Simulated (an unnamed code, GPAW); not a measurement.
**Second-order optical response of Ga2TeS (model structure)**

Aim: the second-order susceptibility of Ga2TeS (model structure), which has no centre of inversion. The structure is a model built here, which may or may not match a known phase. The cell is first relaxed with the unnamed code.

Program: GPAW 26.7.0. Level of theory: DFT, RPBE, plane-wave PAW (GPAW data sets), scalar-relativistic, independent-particle second-harmonic generation. Results are calculated unless marked as measured.

### 1. Set-up

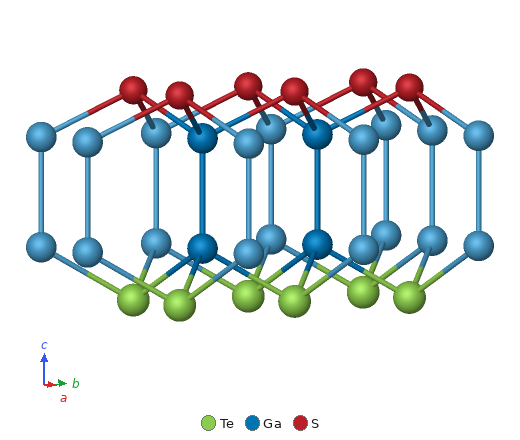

The starting structure, seen from the side, with the c axis up (tellurium green, gallium blue, sulfur red). 1×2×1 cells are drawn. Some periodic images of atoms are drawn too.

The cell holds 4 atoms: 1 Te, 2 Ga and 1 S. Its edges and angles: a = 3.856 Å, b = 3.856 Å, c = 33.552 Å, α = 90.0°, β = 90.0°, γ = 120.0°. All Se replaced by Te in a single layer of Ga2SeS. Vacuum lies along c. The height across the vacuum is the one that the program set for its solve, not the one typed.

### 2. Relaxation

Spectra hang on bond lengths, so the cell is first brought to its minimum.

This step: DFT, RPBE, plane-wave PAW, default files, scalar-relativistic, relaxation (unnamed code).

File input.yaml:

```yaml
crystal:
  lattice:
    - [3.8559378695, -2.9e-09, 0.0]
    - [-1.9279689323, 3.3393401519, 0.0]
    - [0.0, 0.0, 20.71316188]
  atoms:
    - { symbol: Te, position: [0.0, 0.0, 0.38229798] }
    - { symbol: Ga, position: [0.6666666667, 0.3333333333, 0.56615765] }
    - { symbol: Ga, position: [0.6666666667, 0.3333333333, 0.4426425] }
    - { symbol: S, position: [0.0, 0.0, 0.61770202] }
  periodic: [true, true, false]
kpoints:
  mp_grid: { grid: [7, 7, 1] }
scf:
  occupations: { method: fermi_dirac, width: 0.05 }
hamiltonian:
  xc: rpbe
output:
  forces: true
  stress: true
relax:
  f_tol: 0.02
  max_steps: 50
  cell: {}
```

Run with:

```console
> dft run input.yaml --threads 1 --pin off --max-ram 4096MiB --backend cpu --events-out ev --progress --plain --runs-dir out
```

Numbers of over 12 decimals in the logs are rounded to 6 here.

What it wrote:

```text
[...]
cell:  # Å, volume = 453.4373 Å³
    - [3.950341, -2.934638741690093e-9, 0]
    - [-1.975171, 3.421096, 0]
    - [0, 0, 33.551924]
  atoms:
    - { symbol: Te, position: [-2.775557561589026e-17, 3.046722663392976e-19, 0.235064] }
    - { symbol: Ga, position: [0.666667, 0.333333, 0.350396] }
    - { symbol: Ga, position: [0.666667, 0.333333, 0.275924] }
    - { symbol: S, position: [-2.77555756163456e-17, 8.354922211169718e-19, 0.378742] }
[key lines of the parts left out:]
SCF converged after 10 iterations
Free energy (F): -15473.494423 eV
Fermi energy:    -4.762938 eV
P = ½ c Tr σ = 0.0299 N/m
```

Elapsed: 48 s, on 1 thread of Arm Neoverse V2, shared host; peak memory 0.55 GiB.

With the open boundary the program solves in a cell lengthened to 33.6 Å along the normal; volumes below are of that cell.

Relaxation path:

```csv
step,energy less that of the first step (eV),largest force component (eV/Å),volume (Å³)
1,0.0000,1.6682,432.02
2,-0.1129,0.9329,447.33
3,-0.1720,0.1193,452.22
4,-0.1735,0.0204,452.64
5,-0.1736,0.0041,453.44
6*,-0.1746,0.0041,453.44
```

Relaxation steps marked * repeat the geometry before them on a plane-wave basis chosen anew for their cell, so energy and pressure can jump there.

The run keeps the 6 symmetry operations that it works with, so distortions that break them were not tested.

```csv
cell as run,before,after,change
a (Å),3.856,3.950,+2.4 %
b (Å),3.856,3.950,+2.4 %
```

The atoms that moved most (Å, along periodic axes as changes of fractional coordinates times the final cell, across vacuum about the mean position):

```csv
atom,dx,dy,dz,length
Ga3,0.000,0.000,0.089,0.089
S4,0.000,0.000,-0.087,0.087
Te1,0.000,0.000,-0.032,0.032
Ga2,0.000,0.000,0.030,0.030
```

Final coordinates:

```
Te Ga S
1.0
     3.95034    0.00000    0.00000
    -1.97517    3.42110    0.00000
     0.00000    0.00000   33.55192
Te Ga S
1 2 1
Direct
  0.00000 0.00000 0.23506
  0.66667 0.33333 0.35040
  0.66667 0.33333 0.27592
  0.00000 0.00000 0.37874
```

The relaxation ends with a largest force component of 0.0041 eV/Å.

### 3. Ground state

First the ground state: is it a metal or has it a gap?

This step: DFT, RPBE, plane-wave PAW (GPAW data sets), scalar-relativistic, ground state (GPAW 26.7.0).

The cell differs from the one that the last finished run ended in (c 33.552 → 20.713 Å).

File gs.py:

```python
from ase import Atoms
from ase.dft.bandgap import bandgap
from gpaw import GPAW, PW, FermiDirac

atoms = Atoms(['Te', 'Ga', 'Ga', 'S'],
              cell=[[3.950341068028, -0.000000002893, 0.000000000000],
                    [-1.975170531508, 3.421095719972, 0.000000000000],
                    [0.000000000000, 0.000000000000, 20.713161880000]],
              scaled_positions=[[1.000000000000, 0.000000000000, 0.383633074200],
                                [0.666666666667, 0.333333333333, 0.570450923400],
                                [0.666666666667, 0.333333333333, 0.449819985700],
                                [1.000000000000, 0.000000000000, 0.616366925800]],
              pbc=[True, True, False])
atoms.calc = GPAW(mode=PW(400), xc='RPBE', kpts={'size': (7, 7, 1), 'gamma': True},
                  occupations=FermiDirac(0.05), maxiter=150, txt='gs.txt')
print('energy (eV)', atoms.get_potential_energy())
print('Fermi level (eV)', atoms.calc.get_fermi_level())
print('valence electrons', atoms.calc.get_number_of_electrons())
print('gap (eV)', bandgap(atoms.calc, output=None)[0])
print('direct gap (eV)', bandgap(atoms.calc, direct=True, output=None)[0])
atoms.calc.write('gs.gpw')
```

Run with:

```console
> OMP_NUM_THREADS=1 python gs.py
```

What it wrote:

```text
__  _  _
 | _ |_)|_||  |
 |__||  | ||/\| - 26.7.0

Versions:
  Python: 3.12.14
  ASE:    3.29.0
  Numpy:  2.5.5
  Scipy:  1.18.1
  Libxc:  7.0.0

Input parameters:
  mode=PW(ecut=400.0),
  kpts=MonkhorstPack(size=(7, 7, 1), gamma=True),
  maxiter=150,
  occupations=Occupations(name='fermi-dirac', width=0.05, fixmagmom=False),
  xc=XC(name='RPBE')

Diagonalizing LCAO Hamiltonian
Converting LCAO to pw mode

            S
[...]
|          2 |        -7.658 |     2.000 |
[...]
|         13 |         2.824 |     0.000 |
|         14 |         3.441 |     0.000 |

Gap: 1.003 eV
Transition (v -> c):
  (s=0, k=0, n=8, [0.00, 0.00, 0.00]) -> (s=0, k=0, n=9, [0.00, 0.00, 0.00])
No difference between direct/indirect transitions
vacuum-level: 3.559  # V

--- standard output ---
energy (eV) -13.704844
Fermi level (eV) -1.209943
valence electrons 18.0
gap (eV) 1.003440
direct gap (eV) 1.003440
[key lines of the parts left out:]
Converged in 12 steps
Free energy:     -13.704845
dipole moment: (-12.022200, -27.122449, -0.074994)  # |e|*Ang
```

Hardware: 1 thread.

Numbers from this step:

| Item | Value |
| --- | --- |
| energy | -13.70 eV |
| Fermi energy | -1.210 eV |
| gap on the k-mesh | 1.003 eV |
| direct gap on the mesh | 1.003 eV |
| electrons | 18 |

There is a gap, 1.00 eV on this mesh (points off the mesh can give less).

### 4. Momentum matrix elements

First the matrix elements, on the mesh without point-group folding.

This step: DFT, RPBE, plane-wave PAW (GPAW data sets), scalar-relativistic, bands at fixed density, momentum matrix elements (GPAW 26.7.0).

File nlo.py:

```python
from ase.dft.bandgap import bandgap
from gpaw import GPAW, FermiDirac
from gpaw.nlopt.matrixel import make_nlodata

calc = GPAW('gs.gpw').fixed_density(kpts={'size': (18, 18, 1), 'gamma': True}, nbands=31, convergence={'bands': 25},
                                    occupations=FermiDirac(0.001), symmetry={'point_group': False, 'time_reversal': True}, txt='nlo.txt')
print('gap (eV)', bandgap(calc, output=None)[0])
print('direct gap (eV)', bandgap(calc, direct=True, output=None)[0])
print('top band over the Fermi level (eV)', min(calc.get_eigenvalues(kpt=k)[24] for k in range(len(calc.get_ibz_k_points()))) - calc.get_fermi_level())
calc.write('nlo.gpw', mode='all')
make_nlodata('nlo.gpw', ni=0, nf=25).write('mml.npz')
```

Run with:

```console
> OMP_NUM_THREADS=1 python nlo.py
```

What it wrote:

```text
Diagonalizing LCAO Hamiltonian
Converting LCAO to pw mode
convergence criteria:
- Maximum integral of absolute [eigenst]ate change: 4e-08 eV^2 / valence electron
maximum number of iterations: 150

SCF iterations
|iter     |      energy | eigst |  dens |
|iter:   1||             | +2.26 |       |
|iter:   2||             | +1.14 |       |
|iter:   3||             | +0.40 |       |
[...]
|iter:  10||             | -6.76 |       |
|iter:  11||             | -7.36 |       |
|iter:  12||             | -7.86c|       |
SCF steps: 12
  __  _  _
 | _ |_)|_||  |
[...]
Versions:
  Python: 3.12.14
  ASE:    3.29.0
  Numpy:  2.5.5
  Scipy:  1.18.1
  Libxc:  7.0.0

Input parameters:
  mode=PW(ecut=400.0),
  convergence={'bands': 25},
  gpts=array([20, 20, 96]),
  kpts=MonkhorstPack(size=(18, 18, 1), gamma=True),
  maxiter=150,
  nbands=31,
  occupations=Occupations(name='fermi-dirac', width=0.001, fixmagmom=False),
  parallel={},
  symmetry=Symmetry(point_group=False),
  xc=XC(name='RPBE')

--- standard output ---
gap (eV) 1.003440
direct gap (eV) 1.003440
top band over the Fermi level (eV) 8.939207
Calculating momentum matrix elements for spin channel 0.
```

### 5. Second-harmonic generation

The second-order response, which needs sums over three bands.

This step: DFT, RPBE, plane-wave PAW (GPAW data sets), scalar-relativistic, independent-particle second-harmonic generation (GPAW 26.7.0).

File shg.py:

```python
import numpy as np
from gpaw.mpi import world
from gpaw.nlopt.basic import NLOData
from gpaw.nlopt.shg import get_shg

nlodata = NLOData.load('mml.npz', comm=world)
w = np.linspace(0.05, 6, 121)
for pol in ['xxy', 'xxz', 'zxx', 'zzz']:
    x = get_shg(nlodata, freqs=w, eta=0.05, pol=pol, eshift=0, gauge='lg', out_name=f'shg_{pol}.npy')
    np.savetxt(f'shg_{pol}.txt', np.c_[w, x[1].real * 1e12, x[1].imag * 1e12], fmt='%.5g', header='eV, Re and Im chi(2) in pm/V')
```

Run with:

```console
> OMP_NUM_THREADS=1 python shg.py
```

What it wrote:

```text

--- standard output ---
Calculating SHG spectrum (in 1 cores).
Calculation in the lg gauge for element xxy.

Calculating SHG spectrum (in 1 cores).
Calculation in the lg gauge for element xxz.

Calculating SHG spectrum (in 1 cores).
Calculation in the lg gauge for element zxx.

Calculating SHG spectrum (in 1 cores).
Calculation in the lg gauge for element zzz.
```

This step gave:

```
largest chi(2) component at low energy : 118.0 nm pm/V
largest chi(2) at a resonance          : 1153 nm pm/V
```

Sum at mesh points, not converged in k. The |χ(2)(−2ω;ω,ω)| by pump photon energy; values in nm pm/V:

```csv
pump photon energy (eV),xxy,xxz,zxx,zzz
1,56.5,135,144,196
2,400,380,197,339
3,171,176,317,171
4,139,146,79.4,238
5,113,23.9,63.3,56.7
6,24.3,32.8,16.3,45.0
```

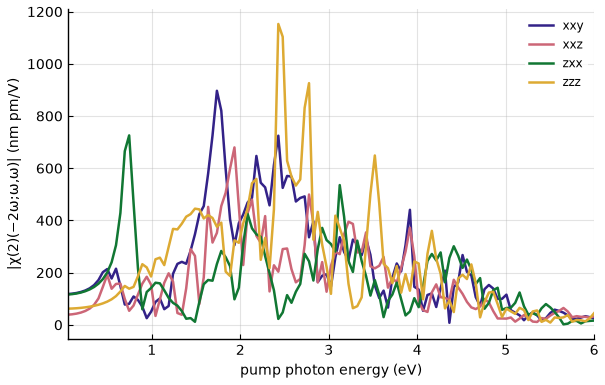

|χ(2)(−2ω;ω,ω)|, plotted against pump photon energy.

### 6. Shift current

The shift current is the intrinsic part of the bulk photovoltaic effect.

This step: DFT, RPBE, plane-wave PAW (GPAW data sets), scalar-relativistic, independent-particle shift current (GPAW 26.7.0).

File shift.py:

```python
import numpy as np
from gpaw.mpi import world
from gpaw.nlopt.basic import NLOData
from gpaw.nlopt.shift import get_shift

nlodata = NLOData.load('mml.npz', comm=world)
w = np.linspace(0.0, 8, 121)
for pol in ['xxy', 'xxz', 'zxx', 'zzz']:
    x = get_shift(nlodata, freqs=w, eta=0.1, pol=pol, eshift=0, Etol=0.01, out_name=f'shift_{pol}.npy')
    np.savetxt(f'shift_{pol}.txt', np.c_[w, x[1].real * 1e6], fmt='%.5g', header='eV, sigma in uA/V^2')
```

Run with:

```console
> OMP_NUM_THREADS=1 python shift.py
```

What it wrote:

```text

--- standard output ---
Calculating shift current (in 1 cores).
Calculation for element xxy.

Calculating shift current (in 1 cores).
Calculation for element xxz.

Calculating shift current (in 1 cores).
Calculation for element zxx.

Calculating shift current (in 1 cores).
Calculation for element zzz.
```

Numbers from this step:

| Property | Result |
| --- | --- |
| largest shift conductivity in size | 56.51 nm uA/V² |

Sum at mesh points, not converged in k. Table of shift-current conductivity by photon energy; values in nm uA/V²:

```csv
photon energy (eV),xxy,xxz,zxx,zzz
0.0,0,0,0,0
0.5,0.199,0.207,0.213,0.124
1.0,2.19,1.75,3.53,0.398
1.5,2.06,9.01,1.75,3.02
2.0,-0.677,4.24,1.44,6.21
2.5,0.495,2.88,3.69,15.9
3.0,5.46,7.14,10.9,15.3
3.5,53.1,28.3,25.8,5.07
4.0,26.6,27.0,4.48,1.05
4.5,33.0,-1.73,-12.0,-0.249
5.0,40.0,-11.6,-10.3,-2.33
5.5,35.7,9.30,-2.55,2.01
6.0,9.56,-6.51,-1.67,1.57
6.5,4.53,1.46,-7.08,-4.85
7.0,-1.40,0.973,-9.30,-6.75
7.5,4.79,3.38,-11.4,-3.34
8.0,2.70,-2.49,-8.14,1.44
```

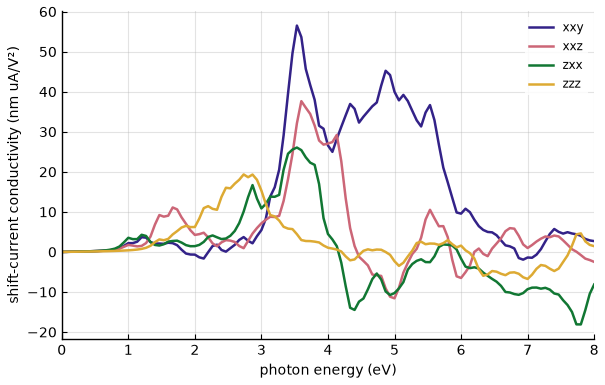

Shift-current conductivity, plotted against photon energy.

### 7. Broadening in the shift current, 0.2 eV

The broadening is typed; it stands in for lifetimes and for the finite mesh, and it sets peak heights.

File shift.py:

```python
import numpy as np
from gpaw.mpi import world
from gpaw.nlopt.basic import NLOData
from gpaw.nlopt.shift import get_shift

nlodata = NLOData.load('mml.npz', comm=world)
w = np.linspace(0.0, 8, 121)
for pol in ['xxy', 'xxz']:
    x = get_shift(nlodata, freqs=w, eta=0.2, pol=pol, eshift=0, Etol=0.01, out_name=f'shift_{pol}.npy')
    np.savetxt(f'shift_{pol}.txt', np.c_[w, x[1].real * 1e6], fmt='%.5g', header='eV, sigma in uA/V^2')
```

Run with:

```console
> OMP_NUM_THREADS=1 python shift.py
```

What it wrote:

```text

--- standard output ---
Calculating shift current (in 1 cores).
Calculation for element xxy.

Calculating shift current (in 1 cores).
Calculation for element xxz.
```

Numbers from this step:

* largest shift conductivity in size: 41.83 nm uA/V²

Sum at mesh points, not converged in k. Table of shift-current conductivity by photon energy; values in nm uA/V²:

```csv
photon energy (eV),xxy,xxz
0.0,0,0
0.5,0.380,0.397
1.0,1.89,1.73
1.5,2.22,7.08
2.0,0.430,5.10
2.5,2.45,3.30
3.0,9.25,7.44
3.5,40.1,23.4
4.0,29.3,23.5
4.5,33.2,1.43
5.0,37.4,-6.16
5.5,30.4,5.05
6.0,12.0,-2.50
6.5,5.11,1.55
7.0,0.553,2.21
7.5,4.46,2.35
8.0,3.19,-1.77
```

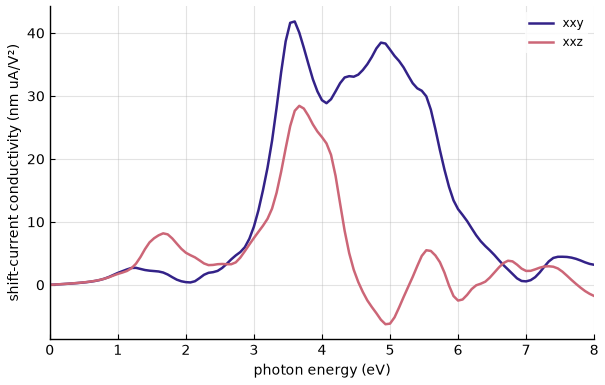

Shift-current conductivity against photon energy.

### 8. Outcome

```yaml
largest_chi_2_component_at_low_energy_second_harmonic_generation_xxy: 118 nm pm/V
largest_shift_conductivity_in_size_shift_current: 56.5 nm uA/V²
largest_shift_conductivity_in_size_broadening_in_the_shift_current_0p2_ev: 41.8 nm uA/V²
```

The largest component at low energy is 118 nm pm/V; the highest resonance of the components run reaches 1153 nm pm/V on the program's fine grid, a height that hangs on mesh and broadening. Heights and fine structure depend on the k-mesh and the broadening typed. These are independent-particle sums without local fields or excitons, and a gap that is too small makes χ(2) too large. The scripts print values over the cell's volume; the tables give them times the cell height, 2.07 nm. Far below the gap xxz and zxx should agree (Kleinman symmetry); they don't here, so these values are doubtful. Spin-orbit coupling is left out although heavy atoms are present.

[Machine, clock and banner lines and Python warnings are left out of the logs.]

[Logs are printed without paths, hosts, clocks, repeated set-up lines and the standing remarks that a program may print on its own settings, such as how far it seeks lower states.]

[Hosts, paths, dates, database ids (printed as entryN), source tags and the programs' standing remarks are cut or masked in the printed files.]
